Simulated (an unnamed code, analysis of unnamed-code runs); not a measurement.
## A hop of Be in CaLa2S4 (I-42d), charge 0

Aim: the barrier of one jump in CaLa2S4 (I-42d) at charge 0: Be_i hop between interstitial places. The model is a cell of 56 host atoms with 1 Be put in; Be is the atom that moves.

Calculated with the unnamed code; plane-wave PAW DFT, PBEsol; nudged elastic band between two relaxed defect structures.

## (1) Set-up

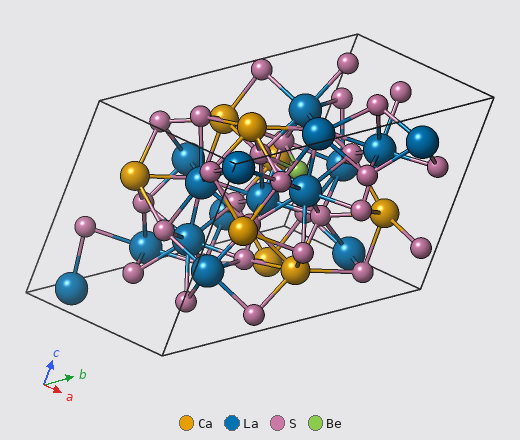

The cell as given, slightly off an axis (calcium orange, lanthanum blue, sulfur pink, beryllium green).

The cell holds 57 atoms: 8 Ca, 16 La, 32 S and 1 Be. Its edges and angles: a = 12.120 Å, b = 12.120 Å, c = 12.088 Å, α = 60.1°, β = 60.1°, γ = 59.8°. It derives from CaLa2S4 (space group I-42d). Nearest the centre at fractional (0.555, 0.320, 0.930): La22 at 0.98 Å, Be57 at 2.05 Å, S48 at 2.31 Å, S55 at 2.31 Å, S38 at 2.90 Å, S35 at 2.90 Å, S43 at 3.17 Å, S26 at 3.17 Å.

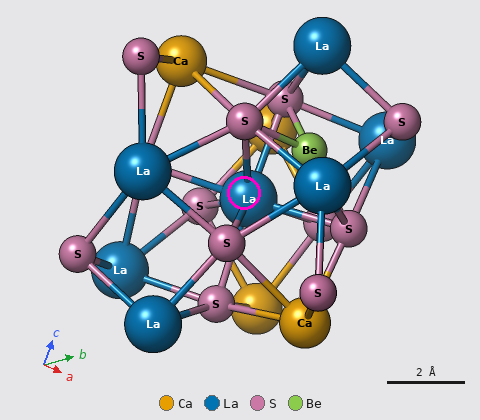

The atoms within 5 Å of the centre. A ring marks the middle of the ideal hop wherever no atom is near it.

The cell's shortest repeat is 12.1 Å.

## (2) Relaxation of the start point, charge 0

The ends come first: from an unrelaxed start the top is counted from too high an energy, and the barrier comes out too low. Small random displacements break the symmetry of the ideal sites, so that the defect can distort if it gains by it.

q0.start/input.yaml

```yaml
crystal:
  lattice:
    - [0.0, 8.54729057, 8.59293812]
    - [8.54729057, 0.0, 8.59293812]
    - [8.54729057, 8.54729057, 0.0]
  atoms:
    - { symbol: Ca, position: [0.0, 0.0, 0.0] }
    - { symbol: Ca, position: [0.25, 0.25, 0.25] }
    - { symbol: Ca, position: [0.5, 0.5, 0.5] }
    - { symbol: Ca, position: [0.75, 0.75, 0.75] }
    - { symbol: Ca, position: [0.125, 0.625, 0.875] }
    - { symbol: Ca, position: [0.375, 0.875, 0.125] }
    - { symbol: Ca, position: [0.625, 0.125, 0.375] }
    - { symbol: Ca, position: [0.875, 0.375, 0.625] }
    - { symbol: La, position: [0.0022161, 0.6227839, 0.2477839] }
    - { symbol: La, position: [0.2522161, 0.8727839, 0.4977839] }
    - { symbol: La, position: [0.5022161, 0.1227839, 0.7477839] }
    - { symbol: La, position: [0.7522161, 0.3727839, 0.9977839] }
    - { symbol: La, position: [0.1272161, 0.2477839, 0.0022161] }
    - { symbol: La, position: [0.3772161, 0.4977839, 0.2522161] }
    - { symbol: La, position: [0.6272161, 0.7477839, 0.5022161] }
    - { symbol: La, position: [0.8772161, 0.9977839, 0.7522161] }
    - { symbol: La, position: [0.1227839, 0.5022161, 0.6272161] }
    - { symbol: La, position: [0.3727839, 0.7522161, 0.8772161] }
    - { symbol: La, position: [0.6227839, 0.0022161, 0.1272161] }
    - { symbol: La, position: [0.8727839, 0.2522161, 0.3772161] }
    - { symbol: La, position: [0.2477839, 0.1272161, 0.6227839] }
    - { symbol: La, position: [0.4977839, 0.3772161, 0.8727839] }
    - { symbol: La, position: [0.7477839, 0.6272161, 0.1227839] }
    - { symbol: La, position: [0.9977839, 0.8772161, 0.3727839] }
    - { symbol: S, position: [0.02424153, 0.27631706, 0.79831986] }
    - { symbol: S, position: [0.27424153, 0.52631706, 0.04831986] }
    - { symbol: S, position: [0.52424153, 0.77631706, 0.29831986] }
    - { symbol: S, position: [0.77424153, 0.02631706, 0.54831986] }
    - { symbol: S, position: [0.15131706, 0.39924153, 0.42331986] }
    - { symbol: S, position: [0.40131706, 0.64924153, 0.67331986] }
    - { symbol: S, position: [0.65131706, 0.89924153, 0.92331986] }
    - { symbol: S, position: [0.90131706, 0.14924153, 0.17331986] }
    - { symbol: S, position: [0.15112155, 0.04831986, 0.27424153] }
    - { symbol: S, position: [0.40112155, 0.29831986, 0.52424153] }
    - { symbol: S, position: [0.65112155, 0.54831986, 0.77424153] }
    - { symbol: S, position: [0.90112155, 0.79831986, 0.02424153] }
    - { symbol: S, position: [0.14924153, 0.90131706, 0.77612155] }
    - { symbol: S, position: [0.39924153, 0.15131706, 0.02612155] }
    - { symbol: S, position: [0.64924153, 0.40131706, 0.27612155] }
    - { symbol: S, position: [0.89924153, 0.65131706, 0.52612155] }
    - { symbol: S, position: [0.17331986, 0.77612155, 0.14924153] }
    - { symbol: S, position: [0.42331986, 0.02612155, 0.39924153] }
    - { symbol: S, position: [0.67331986, 0.27612155, 0.64924153] }
    - { symbol: S, position: [0.92331986, 0.52612155, 0.89924153] }
    - { symbol: S, position: [0.02612155, 0.42331986, 0.15131706] }
    - { symbol: S, position: [0.27612155, 0.67331986, 0.40131706] }
    - { symbol: S, position: [0.52612155, 0.92331986, 0.65131706] }
    - { symbol: S, position: [0.77612155, 0.17331986, 0.90131706] }
    - { symbol: S, position: [0.04831986, 0.15112155, 0.52631706] }
    - { symbol: S, position: [0.29831986, 0.40112155, 0.77631706] }
    - { symbol: S, position: [0.54831986, 0.65112155, 0.02631706] }
    - { symbol: S, position: [0.79831986, 0.90112155, 0.27631706] }
    - { symbol: S, position: [0.02631706, 0.77424153, 0.65112155] }
    - { symbol: S, position: [0.27631706, 0.02424153, 0.90112155] }
    - { symbol: S, position: [0.52631706, 0.27424153, 0.15112155] }
    - { symbol: S, position: [0.77631706, 0.52424153, 0.40112155] }
    - { symbol: Be, position: [0.501329, 0.479877, 0.984472] }
basis:
  ecutwfc: 420
  xc_grid: 2
hamiltonian:
  xc: pbesol
kpoints:
  mp_grid: { grid: [1, 1, 1], shift: [0.25, 0.25, 0.25] }
scf:
  occupations: { method: fixed }
  max_iter: 150
output:
  forces: true
relax:
  f_tol: 0.02
  max_steps: 70
  random_displacement: { amplitude: 0.03, seed: 1246 }
```

Run with:

```console
$ dft run input.yaml --threads 32 --pin off --max-ram 84787MiB --backend cuda --events-out ev --progress --plain --runs-dir out --max-vram 78GiB
```

What it wrote:

```text
[...]
Engine: dft, aarch64-unknown-linux-gnu
[...]
Pseudopotential: Ca, paw, valence charge 10, recommended cutoff 420 eV (normal), Ca.paw
Pseudopotential: La, paw, valence charge 11, recommended cutoff 420 eV (normal), La.paw
Pseudopotential: S, paw, valence charge 6, recommended cutoff 420 eV (normal), S.paw
Pseudopotential: Be, paw, valence charge 2, recommended cutoff 420 eV (normal), Be.paw
Functional definition: PBEsol
[...]
Crystal: 57 atoms, lattice volume = 1255.534 Å³
Basis set: ecut = 420 eV, 24517 PW (Γ), exchange–correlation on 180×180×162 points (8 copies of the dense FFT grid, shifted against one another)
Bands: 282, of which v1, the nominal top of the filled ones, is band 225 counted from 1 (224 counted from 0)
[...]
SCF iter   2: F=—  HF=-141457.934579 eV  |F-HF|=—  |Δ(HF+E_count)|=   3.27e-2  Δρ=6.90e-3  dr2=2.17e0  ethr=5.11e-4  ⟨swp⟩=4.0  Hψ=512  notcnv=0  defer=54
[...]
SCF iter  10: F=-141457.664685 eV  HF=-141457.664687 eV  |F-HF|=2.25e-6  |Δ(HF+E_count)|=   1.93e-7  Δρ=1.50e-5  dr2=5.76e-6  ethr=2.22e-9  ⟨swp⟩=5.0  Hψ=758  notcnv=0
SCF 1 converged in 10 iterations: F = -141457.664685 eV  dr2 = 5.76e-6
[...]
relax step   1: F+E_penalty+E_count = -141457.66468509 eV  Δ(F+E_penalty+E_count) = +0.000e0 eV  max|allowed force component| = 3.645e0 eV/Å  Δτ_max = 0.0000 Å  (10 SCF iters, dr2 threshold 1.00e-5 eV [...]
[...]
SCF iter   1: F=—  HF=-141459.129134 eV  |F-HF|=—  |Δ(HF+E_count)|=         —  Δρ=5.81e-3  dr2=2.21e0  ethr=5.64e-4  ⟨swp⟩=1.0  Hψ=843  notcnv=0  defer=49
[...]
SCF 2 converged in 8 iterations: F = -141458.764639 eV  dr2 = 6.49e-6
[...]
SCF 9 converged in 6 iterations: F = -141459.582858 eV  dr2 = 6.56e-8
[...]
SCF converged after 6 iterations
[...]
```

Elapsed: 6 s, on 1 × NVIDIA GB200 with 32 threads of Arm Neoverse V2, shared host; peak memory 1.4 GiB.

Relaxation path:

```tsv
step	energy less that of the first step (eV)	largest force component (eV/Å)
1	0.0000	3.6455
3	-1.7520	0.3138
5	-1.9070	0.0993
7	-1.9174	0.0279
9	-1.9182	0.0126
```

The atoms that moved most (Å, from the sites as typed, ahead of the random displacement, the mean shift of all atoms taken out):

```tsv
atom	dx	dy	dz	length
Be57	0.284	0.130	0.165	0.353
La22	-0.218	-0.088	-0.083	0.249
S26	-0.081	0.110	0.208	0.249
S35	0.090	0.084	-0.214	0.246
La12	-0.090	0.214	0.082	0.246
S51	-0.099	-0.076	-0.207	0.242
S55	0.064	-0.092	0.211	0.238
La18	0.086	-0.212	0.060	0.237
```

Neighbours of Be57 at the end:

```tsv
atom	distance (Å)
S35	2.129
S55	2.141
S26	2.148
S51	2.153
La12	2.863
La22	2.870
La18	2.882
La14	2.883
```

Read from the output:

| Item | Value |
| --- | --- |
| free energy | -141459.5829 eV |
| r.m.s. move of the farther half of the atoms | 0.06137 Å |
| largest move from the ideal geometry of this structure, a common shift of the far atoms taken out | 0.3537 Å |

The relaxation gained 1.918 eV and ended with a largest force component of 0.013 eV/Å.

## (3) Relaxation of the end point, charge 0

The end point is relaxed in the same cell and settings, so that the two energies compare. Atoms more than 3.2 Å from the middle of the hop start where the first relaxation left them, the nearer ones on or close to their ideal places, with small random displacements.

q0.end/input.yaml

```yaml
crystal:
  lattice:
    - [0.0, 8.54729057, 8.59293812]
    - [8.54729057, 0.0, 8.59293812]
    - [8.54729057, 8.54729057, 0.0]
  atoms:
    - { symbol: Ca, position: [-0.00240892, -0.00282475, 0.00084171] }
    - { symbol: Ca, position: [0.25062324, 0.24939321, 0.24821028] }
[... 5 atom lines left out ...]
    - { symbol: Ca, position: [0.87289783, 0.37066672, 0.62672025] }
[... 3 atom lines left out ...]
    - { symbol: La, position: [0.77542348, 0.35959087, 0.99932538] }
[... 6 atom lines left out ...]
    - { symbol: La, position: [0.62642587, -0.00302151, 0.12356404] }
[... 2 atom lines left out ...]
    - { symbol: La, position: [0.4977839, 0.3772161, 0.8727839] }
[... 3 atom lines left out ...]
    - { symbol: S, position: [0.27424153, 0.52631706, 0.04831986] }
[... 8 atom lines left out ...]
    - { symbol: S, position: [0.65112155, 0.54831986, 0.77424153] }
[... 2 atom lines left out ...]
    - { symbol: S, position: [0.39924153, 0.15131706, 0.02612155] }
[... 4 atom lines left out ...]
    - { symbol: S, position: [0.67331986, 0.27612155, 0.64924153] }
[... 4 atom lines left out ...]
    - { symbol: S, position: [0.77612155, 0.17331986, 0.90131706] }
[... 6 atom lines left out ...]
    - { symbol: S, position: [0.52631706, 0.27424153, 0.15112155] }
[... 1 atom line left out ...]
    - { symbol: Be, position: [0.6095, 0.1593, 0.8763] }
basis:
  ecutwfc: 420
  xc_grid: 2
hamiltonian:
  xc: pbesol
kpoints:
  mp_grid: { grid: [1, 1, 1], shift: [0.25, 0.25, 0.25] }
scf:
  occupations: { method: fixed }
  max_iter: 150
output:
  forces: true
relax:
  f_tol: 0.02
  max_steps: 70
  random_displacement: { amplitude: 0.01, seed: 1246 }
```

What it wrote:

```text
[... repeated set-up lines and file paths are left out, and long positions are rounded to six places ...]
[...]
Crystal: 57 atoms, lattice volume = 1255.534 Å³
Basis set: ecut = 420 eV, 24517 PW (Γ), exchange–correlation on 180×180×162 points (8 copies of the dense FFT grid, shifted against one another)
[...]
SCF iter  15: F=-141456.779548 eV  HF=-141456.779553 eV  |F-HF|=4.88e-6  |Δ(HF+E_count)|=   4.65e-7  Δρ=1.15e-5  dr2=5.70e-6  ethr=2.22e-9  ⟨swp⟩=3.0  Hψ=738  notcnv=0
SCF 1 converged in 15 iterations: F = -141456.779548 eV  dr2 = 5.70e-6
[...]
relax step   1: F+E_penalty+E_count = -141456.77954833 eV  Δ(F+E_penalty+E_count) = +0.000e0 eV  max|allowed force component| = 4.002e0 eV/Å  Δτ_max = 0.0000 Å  (15 SCF iters, dr2 threshold 1.00e-5 eV [...]
[...]
relax step   9: F+E_penalty+E_count = -141459.64665165 eV  Δ(F+E_penalty+E_count) = -4.828e-8 eV  max|allowed force component| = 2.289e-2 eV/Å  Δτ_max = 0.0000 Å  (6 SCF iters, accepted)
[...]
relax step  11: F+E_penalty+E_count = -141459.64726362 eV  Δ(F+E_penalty+E_count) = -6.120e-4 eV  max|allowed force component| = 1.126e-2 eV/Å  Δτ_max = 0.0084 Å  (6 SCF iters, accepted)
[...]
```

Run time: 6.8 s. Hardware: 1 × NVIDIA GB200 with 32 threads; peak memory 1.4 GiB.

Step by step:

```tsv
step	energy less that of the first step (eV)	largest force component (eV/Å)
1	0.0000	4.0020
3	-2.4291	1.2746
5	-2.8346	0.1945
7	-2.8671	0.0229
9	-2.8671	0.0229
11	-2.8677	0.0113
```

The atoms that moved most (Å, from the sites as typed, ahead of the random displacement):

```tsv
atom	dx	dy	dz	length
S38	-0.179	0.060	0.349	0.396
La22	0.284	-0.162	0.165	0.366
La12	0.126	-0.219	-0.110	0.275
La14	-0.183	-0.080	0.049	0.206
Be57	-0.106	0.019	0.171	0.202
La18	-0.041	0.194	-0.037	0.202
S43	0.176	0.004	-0.061	0.186
S40	-0.055	0.010	0.154	0.164
```

Neighbours of Be57 at the end:

```tsv
atom	distance (Å)
S43	2.042
S48	2.055
S38	2.099
La22	2.668
La16	2.802
La11	2.846
La19	2.872
S31	3.027
```

Read from the output:

```yaml
free_energy: -141459.6473 eV
r_m_s_move_of_the_farther_half_of_the_atoms: 0.05604 Å
largest_move_from_the_ideal_geometry_of_this_structure_a_common_shift_of_the_far_atoms_taken_out: 0.3997 Å
```

The relaxation gained 2.868 eV and ended with a largest force component of 0.011 eV/Å. The end lies 0.064 eV below the start.

(Continued in part 2 of 2.)

[Logs are printed without paths, hosts, clocks, repeated set-up lines and the standing remarks that a program may print on its own settings, such as how far it seeks lower states.]

[Hosts, paths, dates, database ids (printed as entryN), source tags and the programs' standing remarks are cut or masked in the printed files.]
